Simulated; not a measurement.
**C2H8Be2: single-point calculation**

The run: single-point calculation of C2H8Be2. Method and program: RKS r2SCAN0-D4/def2-TZVP.

The geometry comes from this level: PBE0-D4/def2-TZVP.

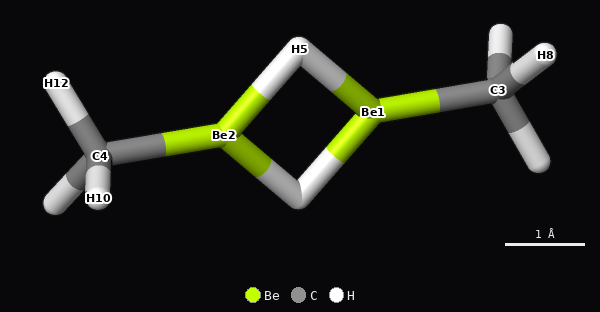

Fig. 1: The structure (stick view, seen at a tilt; atoms are numbered from 1 in the order of the input). Sticks mark near contacts. Bond lengths as drawn: Be–C 1.69 Å, Be–H 1.48 Å and C–H 1.09 to 1.10 Å.

## The input
```yaml
crystal:
  periodic: [false, false, false]
  atoms:
    - {symbol: Be, position_ang: [0.334512, 0.214591, 0.923881]}
    - {symbol: Be, position_ang: [-0.332258, -0.197454, -0.928734]}
    - {symbol: C, position_ang: [0.864999, 0.568844, 2.483759]}
    - {symbol: C, position_ang: [-0.862684, -0.568556, -2.484681]}
    - {symbol: H, position_ang: [-0.754543, -0.657279, 0.416227]}
    - {symbol: H, position_ang: [0.755504, 0.675751, -0.420951]}
    - {symbol: H, position_ang: [1.870105, 0.999870, 2.512595]}
    - {symbol: H, position_ang: [0.863053, -0.311488, 3.135232]}
    - {symbol: H, position_ang: [0.196847, 1.298693, 2.958777]}
    - {symbol: H, position_ang: [-0.307824, -1.429621, -2.879468]}
    - {symbol: H, position_ang: [-0.706013, 0.249164, -3.195156]}
    - {symbol: H, position_ang: [-1.921689, -0.842514, -2.521492]}
basis:
  gaussian: {orbitals: def2-TZVP, initial_orbitals: start.molden}
hamiltonian: {xc: {name: r2SCAN0}, dispersion: d4}
scf: {omitted_lower_state_checks: [starts]}
output: {orbitals: {seedname: orbitals}}
```

Hardware: 2 threads of Intel Xeon, 84 GiB of memory available, shared host.

Launched with:
```bash
dft run in.yaml --threads 2 --pin off --events-out ev --progress --plain --max-ram 4352MiB
```

## Output
```
Functional definition: r2SCAN0
  name "r2SCAN0"
  cite "Bursch, Neugebauer, Ehlert & Grimme, J. Chem. Phys. 156, 134105 (2022) doi:10.1063/5.0086040"
  cite "Furness, Kaplan, Ning, Perdew & Sun, J. Phys. Chem. Lett. 11, 8208 (2020) doi:10.1021/acs.jpclett.0c02405"
  cite "Furness, Kaplan, Ning, Perdew & Sun, J. Phys. Chem. Lett. 11, 9248 (2020) doi:10.1021/acs.jpclett.0c03077"
  parent r2scan
  parameter a = 0.25
  parameter k0 = 0.174
  parameter k1 = 0.065
  parameter a1 = 4.9479
  exchange = (1 - a)*r2scan_x(k0 = k0, k1 = k1, a1 = a1) + a*exact_x
  correlation = r2scan_c
these checks for a lower state are left out or cut short: starts
994 factors; their error is unknown
mean field evaluation 1: about -3006.1706 eV, gradient 4.5e0 eV
mean field evaluation 2: about -3006.1955 eV, gradient 2.6e-2 eV
mean field evaluation 4: about -3006.1877 eV, gradient 9.0e-5 eV
mean field -3006.18770151 eV, -110.4753603633 hartree, gradient 1.3e-5 eV, S^2 0.000000; 0 other end points of the search recorded, 0 dependent functions left out
reference -3006.18771652 eV, -110.4753609148 hartree; 14, 14 occupied and 134, 134 virtual orbitals, 994 factors
Total energy: -3006.23859322 eV, -110.4772305993 hartree
Checks for a lower state left out: starts
```

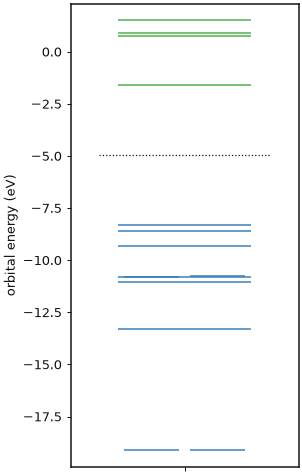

Fig. 2: Orbital energies near the frontier; the dotted line parts filled from empty levels, and levels within 0.02 eV of each other stand side by side. Highest filled −8.29 eV, lowest empty −1.59 eV, 6.70 eV apart.

## Summary

```tsv
quantity	value
outcome	converged
total energy	−3006.2386 eV
mean-field energy	−3006.1877 eV
dispersion energy	−0.0509 eV
SCF solution under orbital rotations	stable
HOMO	−8.29 eV
LUMO	−1.59 eV
wall time	1.6 s (CPU time 2.9 s)
peak memory	0.28 GiB
```
